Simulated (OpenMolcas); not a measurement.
Geometry relaxation of O₃ (part 1 of 4)

The run: geometry relaxation of O₃. Method and program: PBE0/def2-SVP, RKS (OpenMolcas 26.06).

The geometry comes from this level: PBE0-D4/def2-TZVP.

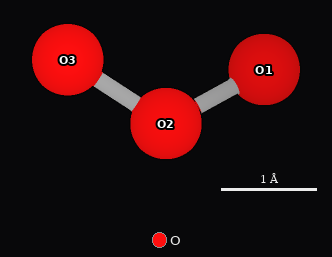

*The structure as given in the input (ball-and-stick view, seen at a tilt; atoms are numbered from 1 in the order of the input).*

Bond lengths as drawn: O–O 1.24 Å.

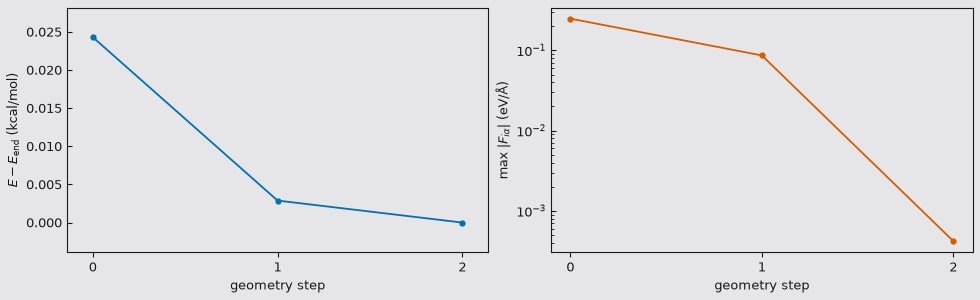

*Progress of the relaxation, step by step (steps are counted from 0).*

After 2 geometry steps the energy has fallen by 0.02 kcal/mol. Largest force component: 0.25 eV/Å at the start, 0.00042 eV/Å at the end. No atom moves by more than 0.005 Å after the best rigid fit.

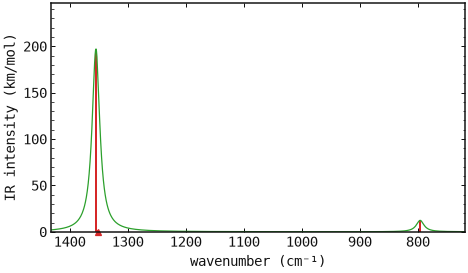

*Harmonic infrared spectrum, unscaled: sticks (degenerate modes added up, dark ones marked on the axis) with a Lorentzian envelope of 16 cm⁻¹ full width, scaled to the tallest stick.*

3 modes from 796 to 1355 cm⁻¹, none imaginary. The strongest line is at 1355 cm⁻¹ (197 km/mol). All modes, in cm⁻¹ (km/mol): 796 (12.4), 1351 (1.6), 1355 (197).

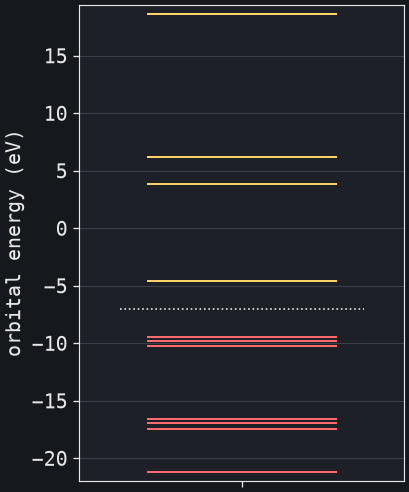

*Orbital energies near the frontier; the dotted line parts filled from empty levels, and levels within 0.02 eV of each other stand side by side.*

Highest filled −9.45 eV, lowest empty −4.62 eV, 4.83 eV apart.

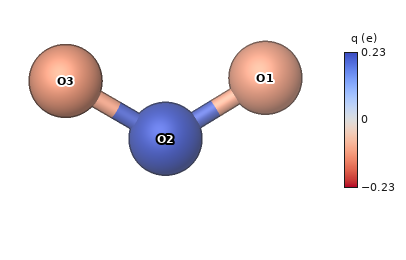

*Mulliken charges, as the colour of each atom (ball-and-stick view, seen on its broad side; atoms are numbered from 1 in the order of the input).*

By element: O −0.11 to +0.22 e.

These pictures come from the run below.

### Input file
```
&GATEWAY
 BasLib
 $CurrDir
 BasisSet
 O.def2-SVP....
 O1 0.848700 -0.535900 0.409500 angstrom
 O2 -0.228900 -0.317600 -0.159400 angstrom
 O3 -0.619800 0.853500 -0.250100 angstrom
 End of Basis
>>> EXPORT MOLCAS_MAXITER=50
>>> Do While

&SEWARD

&SCF
 KSDFT
 PBE0
 PrOrbitals
 0

&SLAPAF
>>> EndDo
>>> COPY $Project.Opt.xyz $CurrDir/final.xyz
>>> COPY $Project.slapaf.h5 $CurrDir/final.slapaf.h5

&MCKINLEY
```

Launch command:
```bash
export MOLCAS_MEM=1860
pymolcas job.input > job.log
```

### Output
```
--- Start Module: gateway ---

                                              &GATEWAY

                       available to each process: 1.9 GB of memory, 1 thread

 Basis Set     1 Label: O.DEF2-SVP....
 Basis set is read from library:.
 basistype.tbl is not found

++    Symmetry information:
      ---------------------

                    Character Table for C1

                             E
                    a        1  x, y, xy, Rz, z, xz, Ry, yz, Rx, I
--

++    Basis set information:
      ----------------------

      Basis set label: O.DEF2-SVP.........

      Electronic valence basis set:
      ------------------
      Associated Effective Charge   8.000000 au
      Associated Actual Charge      8.000000 au
      Nuclear Model: Point charge

      Shell  nPrim  nBasis  Cartesian Spherical Contaminant
         s       7       3        X
         p       4       2        X
         d       1       1                 X
--

++    Molecular structure info:
      -------------------------

                    ************************************************
                    **** Cartesian Coordinates / bohr, angstrom ****
                    ************************************************

     Center  Label                x              y              z                     x              y              z
        1      O1               1.603811      -1.012704       0.773843              0.848700      -0.535900       0.409500
        2      O2              -0.432558      -0.600177      -0.301222             -0.228900      -0.317600      -0.159400
        3      O3              -1.171252       1.612881      -0.472621             -0.619800       0.853500      -0.250100

                    ***************************************
                    *    InterNuclear Distances / bohr    *
                    ***************************************

               1 O1            2 O2            3 O3
    1 O1       0.000000
    2 O2       2.339389        0.000000
    3 O3       4.018500        2.339374        0.000000

                    *******************************************
                    *    InterNuclear Distances / angstrom    *
                    *******************************************

               1 O1            2 O2            3 O3
    1 O1       0.000000
    2 O2       1.237951        0.000000
    3 O3       2.126499        1.237944        0.000000

                    **************************************
                    *    Valence Bond Angles / degree    *
                    **************************************
                          Atom centers                 Phi
                      1 O1       2 O2       3 O3       118.38
--

            Nuclear Potential Energy             70.64164831 au

--- Stop Module: gateway /rc=_RC_ALL_IS_WELL_ ---

>>> EXPORT MOLCAS_MAXITER = 50

--- Start Module: seward ---

                                              &SEWARD

                       available to each process: 1.9 GB of memory, 1 thread

               SEWARD will generate:
                  Multipole Moment integrals up to order  2
                  Kinetic Energy integrals
                  Nuclear Attraction integrals (point charge)
                  One-Electron Hamiltonian integrals
                  Velocity integrals
                  Orbital angular momentum around (  0.0000   0.0000   0.0000 )
                  Velocity quadrupole around (  0.0000   0.0000   0.0000 )
                  Two-Electron Repulsion integrals

                   Integrals are discarded if absolute value <: 1.00E-14
                   Integral cutoff threshold is set to       <: 1.00E-16

            Nuclear Potential Energy             70.64164831 au

      Basis set specifications :
      Symmetry species         a
      Basis functions           42

--- Stop Module: seward /rc=_RC_ALL_IS_WELL_ ---
--- Module seward spent 1 second ---

--- Start Module: scf ---

                                                &SCF

                       available to each process: 1.9 GB of memory, 1 thread

 ###############################################################################
 ###     Minimized-density-differences option turned off!                    ###
 ###############################################################################
++    Input section:
      --------------

      Header of the integral files:

      Cartesian coordinates in angstrom:
      -----------------------------------------------------
      No.  Label        X            Y            Z
      -----------------------------------------------------
       1   O1         0.84870000  -0.53590000   0.40950000
       2   O2        -0.22890000  -0.31760000  -0.15940000
       3   O3        -0.61980000   0.85350000  -0.25010000
      -----------------------------------------------------
      Nuclear repulsion energy =   70.64164831
--

++    Orbital specifications:
      -----------------------

      Symmetry species               1
                                     a
      Frozen orbitals                0
      Occupied orbitals             12
      Secondary orbitals            30
      Deleted orbitals               0
      Total number of orbitals      42
      Number of basis functions     42
--

      Molecular charge                           0.000

      Numerical integration parameters
      --------------------------------
      Radial quadrature type:                         MHL
      Size of radial grid:                            75
      Lebedev angular grid:                           29
      Angular grid pruned with the crowding factor:  3.00E+00
                                 and fading factor:  6.00E+00
      Screening threshold for integral computation:   1.00E-11
      Radial quadrature accuracy:                     1.00E-25
      Maximum batch size:                             128
      AO values are stored on disk
      The same grid will be used for all iterations.

      DFT functional specifications
      -----------------------------
      Using Libxc version: 6.2.2
      Please cite the following reference:
      S. Lehtola, C. Steigemann, M. J.T. Oliveira, and M. A.L. Marques.,  SoftwareX 7, 1–5 (2018) doi:10.1016/j.softx.2017.11.002

      * PBEH (PBE0)

++    Optimization specifications:
      ----------------------------

      SCF Algorithm: Conventional
      D(i)-D(i-1) density differences are used
      Number of density matrices in core                 5
      Maximum number of NDDO SCF iterations            400
      Maximum number of HF SCF iterations              400
      Threshold for SCF energy change             1.00E-09
      Threshold for density matrix                1.00E-04
      Threshold for Fock matrix                   1.50E-04
      Threshold for linear dependence             1.00E-09
      Threshold at which DIIS is turned on        1.50E-01
      Maximum depth in the DIIS procedure                5
      Maximum depth in the BFGS Hessian update          30
      Threshold at which QNR/C2DIIS is turned on  7.50E-02
      Threshold for Norm(delta) (QNR/C2DIIS)      1.00E-03
      All orbitals punched on: SCFORB
--

      Input vectors read from INPORB
      Orbital file label: *Guess orbitals

++ Convergence information
                                   PBE0       iterations: Energy and convergence statistics

Iter     Tot. PBE0       One-elec.       Two-elec.     Energy      Max Dij or  Max Fij      DNorm      TNorm      AccCon     Time
         Energy          Energy          Energy        Change      Delta Norm                                                in Sec.
   1  -224.368788686  -463.084011963   168.073574966   0.00E+00    8.63E-01*   3.06E-01*    6.27E+00   9.13E+01   None         0.
   2  -223.621713915  -473.338326499   179.074964273   7.47E-01*   1.07E-01*   1.70E-01*    3.46E+00   9.47E+01   EDIIS        0.
   3  -224.986395419  -468.915176255   173.287132525  -1.36E+00*   4.22E-02*   2.53E-02*    1.08E+00   9.30E+01   c2DIIS       0.
   4  -224.995422385  -467.495808839   171.858738141  -9.03E-03*   5.86E-02*   2.19E-02*    2.50E-01   9.26E+01   QNRc2DIIS    0.
   5  -224.992316658  -468.091809724   172.457844755   3.11E-03*   3.95E-02*   3.82E-02*    2.07E-01   9.27E+01   QNRc2DIIS    0.
   6  -224.998048390  -468.109064449   172.469367747  -5.73E-03*   8.65E-03*   5.78E-03*    1.32E-01   9.28E+01   QNRc2DIIS    0.
   7  -224.998371290  -467.906284105   172.266264503  -3.23E-04*   1.35E-03*   1.18E-03*    3.77E-02   9.27E+01   QNRc2DIIS    0.
   8  -224.998375762  -467.905502582   172.265478509  -4.47E-06*   2.86E-04    2.39E-04*    4.51E-03   9.27E+01   QNRc2DIIS    0.
   9  -224.998376071  -467.907998002   172.267973618  -3.10E-07*   7.78E-05    3.63E-05     1.60E-03   9.27E+01   QNRc2DIIS    0.
  10  -224.998376083  -467.907690984   172.267666590  -1.15E-08*   7.94E-06    2.85E-06     3.69E-04   9.27E+01   QNRc2DIIS    0.
  11  -224.998376083  -467.907695643   172.267671249  -1.01E-10    9.21E-07    6.56E-07     5.03E-05   9.27E+01   QNRc2DIIS    0.

       Convergence after  11 Iterations
--

 *****************************************************************************************************************************
 *                                             SCF/KS-DFT Program, Final results                                             *
 *                                                       Final Results                                                       *
 *****************************************************************************************************************************

::    Total KS-DFT energy                            -224.9983760831
      One-electron energy                            -467.9076956433
      Two-electron energy                             172.2676712486
      Nuclear repulsion energy                         70.6416483116
      Kinetic energy (interpolated)                   224.1970964475
      Virial theorem                                    1.0035739965
      Total spin, S(S+1)                                0.0000000000
      Total spin, S                                     0.0000000000
      Max non-diagonal density matrix element           0.0000005465
      Max non-diagonal Fock matrix element              0.0000001299

      No orbitals printed

++    Molecular charges:
      ------------------

      Mulliken charges per centre
      ---------------------------

                O1      O2      O3
      Total    8.1066  7.7869  8.1066

      N-E     -0.1066  0.2131 -0.1066

      Total electronic charge=   24.000000

      Total            charge=   -0.000000
--

++    Molecular properties:
      ---------------------

      Charge (e):
                      =   -0.0000
      Dipole Moment (debye):
      Origin of the operator (angstrom)=    0.0000    0.0000    0.0000
                   X= -3.5272E-01               Y= -4.8935E-01               Z= -2.4562E-01           Total=  6.5131E-01
      Quadrupole Moment (debye*angstrom):
      Origin of the operator (angstrom)=    0.0000    0.0000    0.0000
                  XX= -1.6108E+01              XY=  7.8637E-01              XZ= -9.6472E-01              YY= -1.6358E+01
                  YZ=  2.0351E-01              ZZ= -1.4709E+01
      In traceless form (debye*angstrom)
                  XX= -5.7478E-01              XY=  1.1796E+00              XZ= -1.4471E+00              YY= -9.4917E-01
                  YZ=  3.0526E-01              ZZ=  1.5240E+00
--

--- Stop Module: scf /rc=_RC_ALL_IS_WELL_ ---
--- Module scf spent 2 seconds ---

--- Start Module: slapaf ---

                                              &SLAPAF

                       available to each process: 1.9 GB of memory, 1 thread

--- Stop Module: slapaf /rc=_RC_INVOKED_OTHER_MODULE_ ---

--- Start Module: alaska ---

                                              &ALASKA

                       available to each process: 1.9 GB of memory, 1 thread

                     Threshold for contributions to the gradient: 1.000E-07

                    ********************************************
                    * Symmetry Adapted Cartesian Displacements *
                    ********************************************

           Irreducible representation : a
           Basis function(s) of irrep: x, y, xy, Rz, z, xz, Ry, yz, Rx, I

 Basis Label        Type   Center Phase
   1   O1           x         1     1
   2   O1           y         1     1
   3   O1           z         1     1
   4   O2           x         2     1
   5   O2           y         2     1
   6   O2           z         2     1
   7   O3           x         3     1
   8   O3           y         3     1
   9   O3           z         3     1

                     No automatic utilization of translational and rotational invariance of the energy is employed.

 DFT contribution computed for a moving grid.

 Conventional ERI gradients!

 **************************************************
 *              Molecular gradients               *
 **************************************************

  Irreducible representation: a
 ------------------------------------------------------------------------------------------
                              X                       Y                       Z
 ------------------------------------------------------------------------------------------
  O1                4.41663880848786E-03   -6.35317485745190E-04    2.35916623477017E-03
  O2               -3.03880764379549E-03   -4.20760099529360E-03   -2.11521842523954E-03
  O3               -1.37783116468970E-03    4.84291848103169E-03   -2.43947809530853E-04
 ------------------------------------------------------------------------------------------

--- Stop Module: alaska /rc=_RC_ALL_IS_WELL_ ---

--- Start Module: slapaf ---

                                              &SLAPAF

                       available to each process: 1.9 GB of memory, 1 thread

++       Slapaf input parameters:
         ------------------------

 Maximum number of iterations:                50
 Convergence test a la Schlegel.
 Convergence criterion on gradient/para.<=: 3.0E-04
 Convergence criterion on step/parameter<=: 3.0E-04
 Convergence criterion on energy change <=: 0.0E+00
 Parameters for step-restricted optimization
 Maximum step length (initial seed):       3.00E-01

 -RFO activated with parameters:
   Maximum number of data points used in RFO:      5
 Line search is performed

 -Optimization for minimum.
  Optimization method: RS-RFO.

 -Initial Hessian guessed by Hessian Model Function (HMF).
  HMF augmented with weak interactions.

 -Hessian update method: Broyden-Fletcher-Goldfarb-Shanno
  Maximum number of points in Hessian update:  5

 -Relaxation will be done on non-redundant internal coordinates, based on
  force constant weighted redundant internal coordinates.

--
```

The OpenMolcas run behind this (3 atoms in its input) took 39 s of wall time on one thread of AMD EPYC 7R43 (Zen 3). The host was shared, so the time is rough.
